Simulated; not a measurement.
# CdF₂: the dielectric function

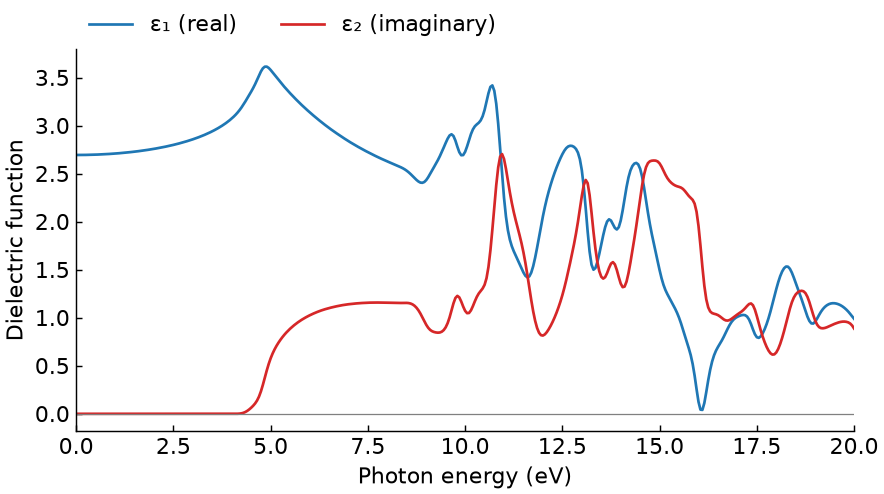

CdF₂ in the cubic space group Fm3̄m, with a = 5.388 Å. The program computed the response with r²SCAN, from independent transitions between the bands, on a mesh of 8 × 8 × 8 k-points, with Gaussian lines of 0.25 eV full width.

With the ions held still, the dielectric constant at zero frequency is 2.70; its root, 1.64, is the refractive index between the lattice vibrations and the gap. ε₂ is largest at 10.9 eV (2.70) and almost as large at 14.9 eV, with further clear peaks at 13.1 and 13.8 eV. The smallest vertical gap on the mesh is 4.31 eV.

Weak waves in the curves can still stem from the k-mesh. The attraction between electron and hole is left out; with a gap this wide it binds excitons that shape the first part of a measured spectrum. Local fields are left out too. The smallest gap of all, 3.85 eV on the mesh, is indirect; the weak absorption that sets in there needs phonons and is missing here. r²SCAN as a rule gives too small gaps, so direct absorption probably starts at a higher energy in the real crystal.

Run time: 4.5 s on 4 threads of Intel Xeon 6975P-C (Granite Rapids), shared host (SCF and optical response, r2SCAN, CdF2, 3 atoms, k-mesh 7×7×7, cutoff 500 eV, dense mesh 8×8×8).
